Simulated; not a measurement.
# Optical absorption of CsI by PBE, r²SCAN and PBEsol

CsI, cubic, space group Pm3̄m (No. 221); a = 4.567 Å. The same cell was run with PBE, r²SCAN and PBEsol on 8 × 8 × 8 k-points with the bands interpolated in between, for independent particles. The plot shows ε₂.

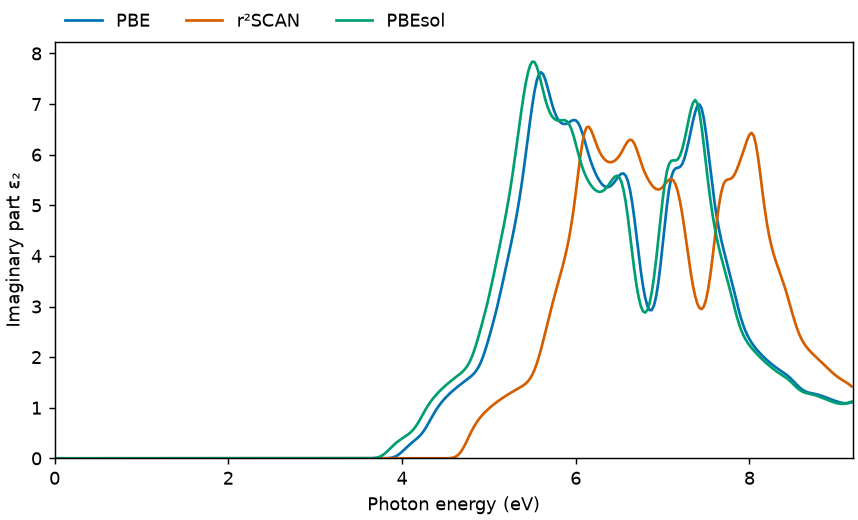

```
functional  smallest vertical gap (eV)    ε∞
       PBE                        3.97  3.73
    r²SCAN                        4.70  3.42
    PBEsol                        3.80  3.81
```

r²SCAN opens the widest vertical gap, 4.70 eV, 0.90 eV more than PBEsol, and has the lowest ε∞. The attraction between electron and hole is left out; it would move strength to lower energies. Local fields are left out. All of these functionals as a rule give too small a gap. Spin–orbit coupling, sizeable for I, isn't included.

Values given without a source come from calculations.

Run times and hardware (SCF, optical response and bands, CsI, 2 atoms, k-mesh 5×5×5, dense mesh 8×8×8), all on 4 threads of Arm Neoverse V1, shared host:

| level | cutoff | wall time |
| --- | --- | --- |
| PBEsol | 420 eV | 12 s |
| r2SCAN | 500 eV | 23 s |
| PBE | 420 eV | 12 s |
